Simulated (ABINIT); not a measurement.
## Excitons of In2S3 (R-3c): kernels and approximations

Wanted: excitons and ε₂ of In2S3 (R-3c), with cost.

Main program and level: ABINIT 10.8.3; PBEsol and many-body steps on it, plane waves.

### 1. Set-up

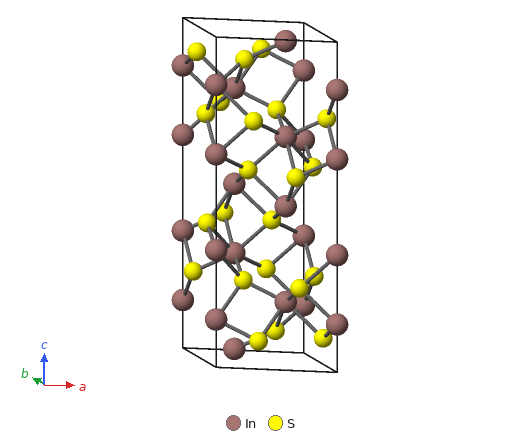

The starting structure, seen slightly off an axis (indium brown, sulfur yellow). This picture shows the conventional cell, with its axes. Some periodic images of atoms are drawn too.

The cell and positions come from the Crystallography Open Database and are kept as given unless a step says otherwise.

### 2. Empty states on the mesh, 2×2×2 mesh, 280 bands

This step: ABINIT 10.8.3; DFT, PBEsol, plane waves, norm-conserving pseudopotentials.

The sums over transitions need many empty states on a uniform mesh; this step solves for them.

File run.abi:

```
acell 3*1.0 Angstrom
rprim 
  3.280500000020 1.893997558088 5.856666666700
  -3.280500000020 1.893997558088 5.856666666700
  0.000000000000 -3.787995116177 5.856666666700
ntypat 2
znucl 49 16
natom 10
typat 1 1 1 1 2 2 2 2 2 2
xred 
  0.355000000000 0.355000000000 0.355000000000
  0.145000000000 0.145000000000 0.145000000000
  0.645000000000 0.645000000000 0.645000000000
  0.855000000000 0.855000000000 0.855000000000
  0.560000000000 0.940000000000 0.250000000000
  0.250000000000 0.560000000000 0.940000000000
  0.940000000000 0.250000000000 0.560000000000
  0.440000000000 0.060000000000 0.750000000000
  0.750000000000 0.440000000000 0.060000000000
  0.060000000000 0.750000000000 0.440000000000
pp_dirpath "pseudos"
pseudos "In.upf, S.upf"
ecut 33
ngkpt 2 2 2
nshiftk 1
shiftk 0 0 0
kptopt 1
chksymbreak 0
iscf -2
irdden 1
istwfk *1
nband 280
nbdbuf 24
tolwfr 1e-09
nstep 60
prtvol 0
indata_prefix "in"
outdata_prefix "out"
tmpdata_prefix "tmp"
```

Run with:

```sh
OMP_NUM_THREADS=2 mpirun -n 4 abinit run.abi > log
```

Numbers of over 12 decimals in the logs are rounded to 6 here.

The log of the run:

```text
.Version 10.8.3 of ABINIT. v10.8.2 released Aug 2026.

 Symmetries : space group R-3 c (#167); Bravais hR (rhombohedral)
[... echo of the input left out ...]
== DATASET  1 ==================================================================
-   mpi_nproc: 4, omp_nthreads: 2 (-1 if OMP is not activated)

--- !DatasetInfo
iteration_state: {dtset: 1, }
dimensions: {natom: 10, nkpt: 4, mband: 280, nsppol: 1, nspinor: 1, nspden: 1, mpw: 13350, }
cutoff_energies: {ecut:  33.0, pawecutdg:  -1.0, }
[...]
1.94862    1.94909    1.96426    1.96426    1.97227    1.97227    1.98335    2.01959
   2.02210    2.03799    2.04139    2.04156    2.05547    2.05675    2.08171    2.08342
 prteigrs : prtvol=0 or 1, do not print more k-points.

== END DATASET(S) ==============================================================
================================================================================

 -outvars: echo values of variables after computation  --------
            nband         280
             nkpt           4
          spgroup         167
 [... the other variables as echoed above ...]

 Calculation completed.
```

Elapsed: 3 min, on 4 MPI ranks of Intel Xeon at 2.60GHz (Ice Lake), shared host; peak memory 0.71 GiB; 19 min of CPU time.

This step gave:

- gap: 0.6218 eV
- k of the valence top: 0.5, 0, 0
- k of the conduction bottom: 0, 0, 0
- least direct gap: 0.6974 eV
- k points computed: 4
- lowest point of the top converged band, above the valence top: 47.11 eV

On this mesh the gap is 0.622 eV.

The density comes from a self-consistent run that is not shown.

### 3. Screening, 2×2×2 mesh, 256 bands, screening to 119.7 eV

The RPA dielectric matrix is built and inverted for each q.

This step: RPA screening on PBEsol, plane waves, norm-conserving pseudopotentials.

Edit run.abi of step 2 so:

```diff
@@ -28,10 +28,11 @@
 chksymbreak 0
-iscf -2
-irdden 1
 istwfk *1
-nband 280
-nbdbuf 24
-tolwfr 1e-09
-nstep 60
-prtvol 0
+occopt 1
+irdwfk 1
+optdriver 3
+nband 256
+ecuteps 4.4
+inclvkb 2
+awtr 1
+symchi 1
 indata_prefix "in"
```

Run with:

```sh
OMP_NUM_THREADS=1 mpirun -n 8 abinit run.abi > log
```

The log of the run:

```text
.Version 10.8.3 of ABINIT. v10.8.2 released Aug 2026.

 Symmetries : space group R-3 c (#167); Bravais hR (rhombohedral)
[... echo of the input left out ...]
== DATASET  1 ==================================================================
-   mpi_nproc: 8, omp_nthreads: 1 (-1 if OMP is not activated)

--- !DatasetInfo
iteration_state: {dtset: 1, }
dimensions: {natom: 10, nkpt: 4, mband: 256, nsppol: 1, nspinor: 1, nspden: 1, mpw: 13350, }
cutoff_energies: {ecut:  33.0, pawecutdg:  -1.0, }
[...]
--------------------------------------------------------------------------------
[... chi0 elements left out ...]
 For q-point:  0.000010 0.000020 0.000030
  dielectric constant =  41.3890
  dielectric constant without local fields =  43.5908

  Average fulfillment of the sum rule on Im[epsilon] for q-point    1 :     48.11  [%]
[... wings left out ...]
  q-point number  2        q = ( 0.500000, 0.000000, 0.000000) [r.l.u.]
--------------------------------------------------------------------------------
[... chi0 elements left out ...]
  Average fulfillment of the sum rule on Im[epsilon] for q-point    2 :     51.84  [%]

 [... 2 further q-points ...]
```

Elapsed: 3.5 min, on 8 MPI ranks; peak memory 7.1 GiB.

This step gave:

* ε∞ with local fields, on this mesh, along the program's q direction: 41.39
* the same without local fields: 43.59
* plasma frequency: 27.53 eV
* plane waves in the screening matrix: 665

Local fields lower ε∞ by 5 %. On a Γ-centred mesh this coarse the value itself is usually too large, while a short band sum pulls it down.

### 4. Self-energy, 2×2×2 mesh, 256 bands, screening to 119.7 eV

The self-energy is evaluated for the states that the input lists, and the levels follow from it, in one-shot runs by the linearised quasiparticle equation.

This step: G0W0 on PBEsol, plane waves, norm-conserving pseudopotentials.

Edit run.abi of step 3 so:

```diff
@@ -31,8 +31,17 @@
 irdwfk 1
-optdriver 3
+optdriver 4
 nband 256
+gwcalctyp 0
+ecutsigx 33
+symsigma 1
+nkptgw 2
+kptgw 
+  0.5000000000 0.0000000000 0.0000000000
+  0.0000000000 0.0000000000 0.0000000000
+bdgw 
+  59 62
+  59 62
 ecuteps 4.4
-inclvkb 2
-awtr 1
-symchi 1
+irdscr 1
+ppmodel 1
 indata_prefix "in"
```

The log of the run:

```text
.Version 10.8.3 of ABINIT. v10.8.2 released Aug 2026.

 Symmetries : space group R-3 c (#167); Bravais hR (rhombohedral)
[... echo of the input left out ...]
== DATASET  1 ==================================================================
-   mpi_nproc: 8, omp_nthreads: 1 (-1 if OMP is not activated)

--- !DatasetInfo
iteration_state: {dtset: 1, }
dimensions: {natom: 10, nkpt: 4, mband: 256, nsppol: 1, nspinor: 1, nspden: 1, mpw: 13350, }
cutoff_energies: {ecut:  33.0, pawecutdg:  -1.0, }
[...]
Band     E0 <VxcDFT>   SigX SigC(E0)      Z dSigC/dE  Sig(E)    E-E0       E
[...]
61   5.231 -13.694  -9.497  -3.088   0.802  -0.246 -12.805   0.890   6.120
       62   6.999 -12.982  -9.267  -2.872   0.792  -0.263 -12.314   0.667   7.666

== END DATASET(S) ==============================================================
================================================================================

 -outvars: echo values of variables after computation  --------
           etotal      0.0000000000E+00
            nband         256
             nkpt           4
          spgroup         167
 [... the other variables as echoed above ...]

 Calculation completed.
```

The job ended after 34 s (8 MPI ranks; peak memory 4.2 GiB).

Numbers from this step:

```yaml
g0w0_gap_on_the_points_computed: 1.592 eV
starting_gap_on_the_mesh: 0.6218 eV
k_of_the_valence_top: 0.5, 0, 0
k_of_the_conduction_bottom: 0, 0, 0
least_direct_g0w0_gap_on_the_computed_points: 1.676 eV
```

The gap on the mesh goes from 0.62 eV to 1.59 eV, a correction of +0.97 eV.

The gap opens by 0.970 eV; the next steps shift the empty bands rigidly by 0.970 eV.

### 5. Excitons

Optical absorption needs the electron-hole interaction, solved here in a basis of vertical transitions on the mesh.

This step: Bethe-Salpeter equation on PBEsol with a scissors shift, plane waves, norm-conserving pseudopotentials.

Edit run.abi of step 4 so:

```diff
@@ -31,17 +31,17 @@
 irdwfk 1
-optdriver 4
-nband 256
-gwcalctyp 0
-ecutsigx 33
-symsigma 1
-nkptgw 2
-kptgw 
-  0.5000000000 0.0000000000 0.0000000000
-  0.0000000000 0.0000000000 0.0000000000
-bdgw 
-  59 62
-  59 62
-ecuteps 4.4
+optdriver 99
+bs_calctype 1
+mbpt_sciss 0.970 eV
+bs_loband 44
+nband 68
+bs_exchange_term 1
+bs_coulomb_term 11
+bs_coupling 0
+bs_algorithm 1
+bs_freq_mesh 0 8 0.05 eV
+zcut 0.15 eV
+ecuteps 4
+ecutwfn 16.5
+inclvkb 2
 irdscr 1
-ppmodel 1
 indata_prefix "in"
```

The log of the run:

```text
.Version 10.8.3 of ABINIT. v10.8.2 released Aug 2026.

 Symmetries : space group R-3 c (#167); Bravais hR (rhombohedral)
[... echo of the input left out ...]
== DATASET  1 ==================================================================
-   mpi_nproc: 8, omp_nthreads: 1 (-1 if OMP is not activated)

--- !DatasetInfo
iteration_state: {dtset: 1, }
dimensions: {natom: 10, nkpt: 4, mband: 68, nsppol: 1, nspinor: 1, nspden: 1, mpw: 4736, }
cutoff_energies: {ecut:  16.5, pawecutdg:  -1.0, }
electrons: {nelect:   1.20000000E+02, charge:   0.00000000E+00, occopt:   1.00000000E+00, tsmear:   1.00000000E-02, }

 Exciton: Calculation of dielectric properties by solving the Bethe-Salpeter equation
 in frequency domain and reciprocal space on a transitions basis set.
 Based on a program developed by L. Reining, V. Olevano, F. Sottile,
 S. Albrecht, and G. Onida. Incorporated in ABINIT by M. Giantomassi.

.Using double precision arithmetic ; gwpc =  8

[... cell and pseudopotentials left out ...]
--------------------------------------------------------------------------------

 ==== K-mesh for the wavefunctions ====
 Number of points in the irreducible wedge :     4
[... list of points left out ...]
 Together with 12 symmetry operations and time-reversal symmetry
 yields     8 points in the full Brillouin Zone.

 ==== Q-mesh for the screening function ====
 Number of points in the irreducible wedge :     4
[... list of points left out ...]
 Together with 12 symmetry operations and time-reversal symmetry
 yields     8 points in the full Brillouin Zone.

 vcoul_init : cutoff-mode = AUXILIARY_FUNCTION
 q-points for optical limit:   1
     1)      0.000010    0.000020    0.000030
 setmesh: FFT mesh size selected  =    36x   36x   36
          total number of points  =        46656

 ==== Fundamental parameters for the solution of the Bethe-Salpeter equation: ====
 Algorithm: Direct diagonalization.
 Dimension of the v, W matrices,  npweps  = 549
 Cutoff for the wavefunctions,    npwwfn  = 4689
 Number of k-points in the IBZ,   nkibz   = 4
 Highest empty band included,     nband   = 68
 === Spin UP ===
 Number of resonant transitions          1088
 Lowest occupied state                   44
 Highest occupied state                  60
 Lowest unoccupied state                 61
 Highest unoccupied state                68
 Minimum frequency [eV]           Emin    =   0.00
 Maximum frequency [eV]           Emax    =   8.00
 Frequency step [eV]              dE      =   0.05
 Lorentzian broadening [eV]       eta     =   0.15
 RPA L0 with KS energies and KS wavefunctions
 Scissors operator energy [eV] =          0.97
 Local fields effects (v term) included
 Excitonic effects (W term) included
 Full W_GG' included
 W is read from an external SCR file
 Resonant-only calculation (Hermitian case)

 Calculating epsilon_Macro(q-->0,w), along the following directions:
 q = (  1.626000  0.000000  0.000000) [r.l.u.]
 q = (  0.000000  1.626000  0.000000) [r.l.u.]
 q = (  0.000000  0.000000  1.626000) [r.l.u.]
 q = (  0.986641 -0.986641  0.000000) [r.l.u.]
 q = (  0.569637  0.569637 -1.139275) [r.l.u.]
 q = (  1.761447  1.761447  1.761447) [r.l.u.]
 Number of electrons calculated from density =  119.5868; Expected =  120.0000
 average of density, n =  0.081164
 r_s =    1.4328
 omega_plasma =   27.4814 [eV]

. Writing resonant excitonic Hamiltonian on file out_BSR; file size=   0.01 [Gb].
 Direct diagonalization of the resonant excitonic Hamiltonian, Matrix size= 1088
. Using LAPACK sequential version.
 Excitonic eigenvalues in eV up to n=   32
   1.62293   1.62294   1.72238   1.73497   1.73498   1.89960   1.89962   2.50334
   2.50335   3.26950   3.26975   3.27852   3.27863   3.27882   3.27894   3.29800
   3.29831   3.30095   3.32156   3.32173   3.32306   3.32888   3.32892   3.33939
   3.34027   3.34049   3.35069   3.39126   3.39132   3.41415   3.41418   3.50560

 First excitonic eigenvalue=    1.62 [eV]
 Last  excitonic eigenvalue=   13.01 [eV]

 GW  direct gap       1.67  0.00 [eV]
 EXC direct gap       1.62  0.00 [eV]
 EXC binding energy   0.04  0.00 [eV]

 Excitonic eigenvalues up to the GW energy gap [eV]
  1 (  1.62  0.00)
  2 (  1.62  0.00)

 Macroscopic dielectric function:
 omega [eV] <KS_RPA_nlf>  <GW_RPA_nlf>  <BSE>
   0.0000  35.0649   0.0000  19.0569   0.0000  19.9956   0.0000
   0.0500  35.1613   0.6920  19.0672   0.0636  20.0071   0.0717
   0.1000  35.4538   1.4184  19.0981   0.1278  20.0420   0.1441
   0.1500  35.9523   2.2180  19.1501   0.1933  20.1004   0.2179
   0.2000  36.6733   3.1387  19.2234   0.2605  20.1831   0.2939
   0.2500  37.6400   4.2455  19.3189   0.3303  20.2906   0.3730
   0.3000  38.8811   5.6309  19.4373   0.4034  20.4241   0.4559
   0.3500  40.4253   7.4341  19.5799   0.4806  20.5850   0.5438
   0.4000  42.2856   9.8704  19.7479   0.5629  20.7749   0.6378
   0.4500  44.4150  13.2795  19.9432   0.6513  20.9958   0.7392

 Writing KS-RPA macroscopic dielectric function without local fields to file: out_RPA_NLF_MDF
 Writing GW-RPA macroscopic dielectric function without local fields to file: out_GW_NLF_MDF
 Writing EXC Macroscopic dielectric function to file: out_EXC_MDF

== END DATASET(S) ==============================================================
================================================================================

 -outvars: echo values of variables after computation  --------
           etotal      0.0000000000E+00
            nband          68
             nkpt           4
          spgroup         167
 [... the other variables as echoed above ...]

 Calculation completed.
```

Wall time 67 s (8 MPI ranks); peak memory 1.7 GiB.

Numbers from this step:

- direct gap of the transition levels: 1.668 eV
- transitions in the window: 1088
- first strong exciton (over a fiftieth of the strongest listed): 1.623 eV
- lowest state: 1.623 eV
- binding of the lowest state below the direct gap: 0.04472 eV
- Coulomb term of one mesh cell: 0.08204 eV

The binding is 0.55 times the screened Coulomb term of one mesh cell (0.08 eV), so it is not shown settled.

The lowest state lies at 1.623 eV, 0.045 eV under the direct gap.

Lines within 3 meV are set at the lowest of them, and the highest group, which the list may cut short, is left out; lines within 3 meV are set at the lowest of them, and the highest group, which the list may cut short, is left out. Exciton lines, with heights relative to the strongest:

| position (eV) | lines merged | oscillator strength, relative |
| --- | --- | --- |
| 1.623 | 2 | 84 |
| 1.722 | 1 | 100 |
| 1.735 | 2 | 0.0 |
| 1.900 | 2 | 0.0 |
| 2.503 | 2 | 42 |
| 3.269 | 2 | 0.0 |

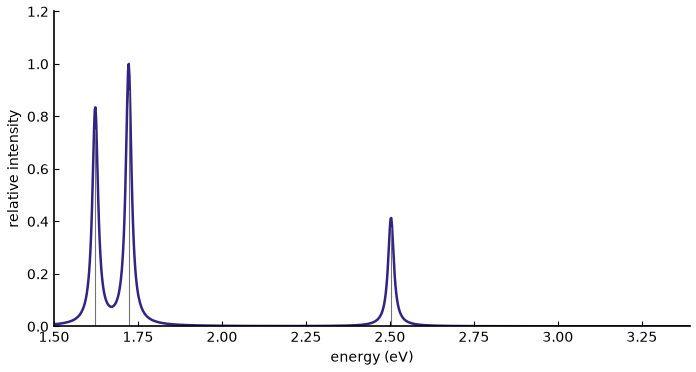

The exciton spectrum, broadened with Lorentzians of width 0.021 eV; bars mark the lines.

The ε₂ has structure finer than the step of the table below, so its rows give means over 0.5 eV, whole bins alone (the curve runs from 0 to 7.95 eV). Peaks (eV: height): BSE 1.70: 65.9, 2.50: 19.3, 4.35: 17.7; no electron-hole interaction 1.70: 62.8, 2.55: 17.5, 4.40: 15.5, 6.40: 14.1; Kohn-Sham, no shift 0.75: 63.1, 1.60: 17.1, 3.45: 15.6, 5.45: 14.0.

Mean over the three Cartesian directions of q; broadening 0.15 eV; transition window only. Limits: finite bands, cutoff and mesh; no spin-orbit coupling; coarse k mesh; exciton not shown settled in the k mesh. ε₂ against photon energy; means over each step:

| photon energy (eV) | BSE | no electron-hole interaction | Kohn-Sham, no shift |
| --- | --- | --- | --- |
| 0.5 | 0.964 | 0.845 | 25.9 |
| 1.0 | 3.95 | 3.29 | 27.8 |
| 1.5 | 36.4 | 30.3 | 11.9 |
| 2.0 | 21.5 | 25.0 | 3.96 |
| 2.5 | 13.2 | 12.1 | 3.39 |
| 3.0 | 3.69 | 3.83 | 7.47 |
| 3.5 | 4.08 | 3.59 | 13.6 |
| 4.0 | 10.7 | 8.05 | 10.9 |
| 4.5 | 14.6 | 13.7 | 7.26 |
| 5.0 | 8.93 | 10.7 | 7.46 |
| 5.5 | 5.68 | 7.11 | 12.2 |
| 6.0 | 8.08 | 7.72 | 8.72 |
| 6.5 | 10.6 | 12.3 | 5.59 |
| 7.0 | 6.32 | 8.50 | 2.97 |
| 7.5 | 4.51 | 5.52 | 1.58 |

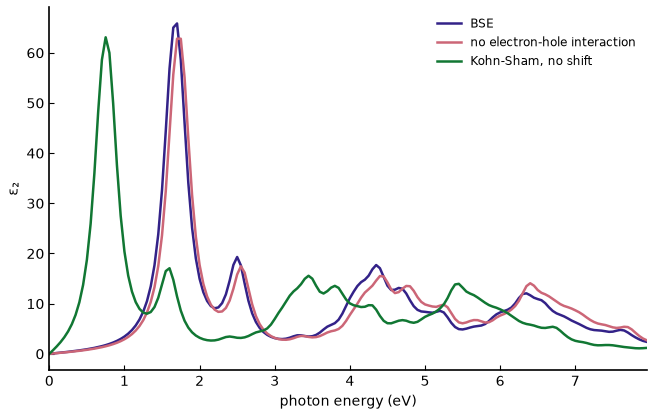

ε₂, plotted against photon energy.

### 6. Triplet (no exchange term)

Edit run.abi of step 5 so:

```diff
@@ -34,5 +34,5 @@
 mbpt_sciss 0.970 eV
-bs_loband 44
-nband 68
-bs_exchange_term 1
+bs_loband 47
+nband 64
+bs_exchange_term 0
 bs_coulomb_term 11
@@ -40,3 +40,3 @@
 bs_algorithm 1
-bs_freq_mesh 0 8 0.05 eV
+bs_freq_mesh 0 6 0.05 eV
 zcut 0.15 eV
```

The log of the run:

```text
.Version 10.8.3 of ABINIT. v10.8.2 released Aug 2026.

 Symmetries : space group R-3 c (#167); Bravais hR (rhombohedral)
[... echo of the input left out ...]
== DATASET  1 ==================================================================
-   mpi_nproc: 8, omp_nthreads: 1 (-1 if OMP is not activated)

--- !DatasetInfo
iteration_state: {dtset: 1, }
dimensions: {natom: 10, nkpt: 4, mband: 64, nsppol: 1, nspinor: 1, nspden: 1, mpw: 4736, }
cutoff_energies: {ecut:  16.5, pawecutdg:  -1.0, }
electrons: {nelect:   1.20000000E+02, charge:   0.00000000E+00, occopt:   1.00000000E+00, tsmear:   1.00000000E-02, }

 Exciton: Calculation of dielectric properties by solving the Bethe-Salpeter equation
 in frequency domain and reciprocal space on a transitions basis set.
 Based on a program developed by L. Reining, V. Olevano, F. Sottile,
 S. Albrecht, and G. Onida. Incorporated in ABINIT by M. Giantomassi.

.Using double precision arithmetic ; gwpc =  8

[... cell and pseudopotentials left out ...]
--------------------------------------------------------------------------------

 ==== K-mesh for the wavefunctions ====
 Number of points in the irreducible wedge :     4
[... list of points left out ...]
 Together with 12 symmetry operations and time-reversal symmetry
 yields     8 points in the full Brillouin Zone.

 ==== Q-mesh for the screening function ====
 Number of points in the irreducible wedge :     4
[... list of points left out ...]
 Together with 12 symmetry operations and time-reversal symmetry
 yields     8 points in the full Brillouin Zone.

 vcoul_init : cutoff-mode = AUXILIARY_FUNCTION
 q-points for optical limit:   1
     1)      0.000010    0.000020    0.000030
 setmesh: FFT mesh size selected  =    36x   36x   36
          total number of points  =        46656

[...]
q = (  1.761447  1.761447  1.761447) [r.l.u.]
 Number of electrons calculated from density =  119.5868; Expected =  120.0000
 average of density, n =  0.081164
 r_s =    1.4328
 omega_plasma =   27.4814 [eV]

. Writing resonant excitonic Hamiltonian on file out_BSR; file size=   0.00 [Gb].
 Direct diagonalization of the resonant excitonic Hamiltonian, Matrix size= 448
. Using LAPACK sequential version.
 Excitonic eigenvalues in eV up to n=   32
   1.58807   1.58811   1.68512   1.70092   1.70092   1.86691   1.86693   2.47317
   2.47325   3.16710   3.16741   3.17459   3.17468   3.22071   3.22358   3.22380
   3.24513   3.24543   3.28966   3.29294   3.29330   3.30581   3.30715   3.30730
   3.31240   3.31264   3.31404   3.31418   3.33426   3.38556   3.38559   3.47000

 First excitonic eigenvalue=    1.59 [eV]
 Last  excitonic eigenvalue=   10.13 [eV]

 GW  direct gap       1.67  0.00 [eV]
 EXC direct gap       1.59  0.00 [eV]
 EXC binding energy   0.08  0.00 [eV]

 Excitonic eigenvalues up to the GW energy gap [eV]
  1 (  1.59  0.00)
  2 (  1.59  0.00)

 Macroscopic dielectric function:
 omega [eV] <KS_RPA_nlf>  <GW_RPA_nlf>  <BSE>
   0.0000  33.4758   0.0000  17.6928   0.0000  18.9515   0.0000
   0.0500  33.5721   0.6913  17.7030   0.0632  18.9637   0.0758
   0.1000  33.8643   1.4170  17.7338   0.1270  19.0005   0.1524
[...]
0.4000  40.6890   9.8647  18.3792   0.5593  19.7763   0.6782
   0.4500  42.8164  13.2730  18.5732   0.6473  20.0109   0.7873

 Writing KS-RPA macroscopic dielectric function without local fields to file: out_RPA_NLF_MDF
 Writing GW-RPA macroscopic dielectric function without local fields to file: out_GW_NLF_MDF
 Writing EXC Macroscopic dielectric function to file: out_EXC_MDF

== END DATASET(S) ==============================================================
================================================================================

 -outvars: echo values of variables after computation  --------
           etotal      0.0000000000E+00
            nband          64
             nkpt           4
          spgroup         167
 [... the other variables as echoed above ...]

 Calculation completed.
```

Elapsed: 20 s, on 8 MPI ranks; peak memory 1.5 GiB.

The lowest triplet lies at 1.588 eV; without spin-orbit coupling triplets are dark, so no spectrum is read.

[end of part 1 of 2]

[Paths, hosts, dates, memory and timing lines, banners, echoed tables and standing remarks are left out of the program output.]

[Logs are printed without paths, hosts, clocks, repeated set-up lines and the standing remarks that a program may print on its own settings, such as how far it seeks lower states.]

[Runs of the session that timed out or met a known fault of the program may be left out.]

[Hosts, paths, dates, database ids (printed as entryN), source tags and the programs' standing remarks are cut or masked in the printed files.]

[G0W0 gaps are taken among the corrected bands and points alone; a level outside them can change the order at an edge.]

[Where the unnamed code stands beside ABINIT at settings called matched, ABINIT's density can come from a denser mesh and the files from another edition; pairs whose starting gaps differed by over 0.03 eV were left out, so agreement reads better than it is.]
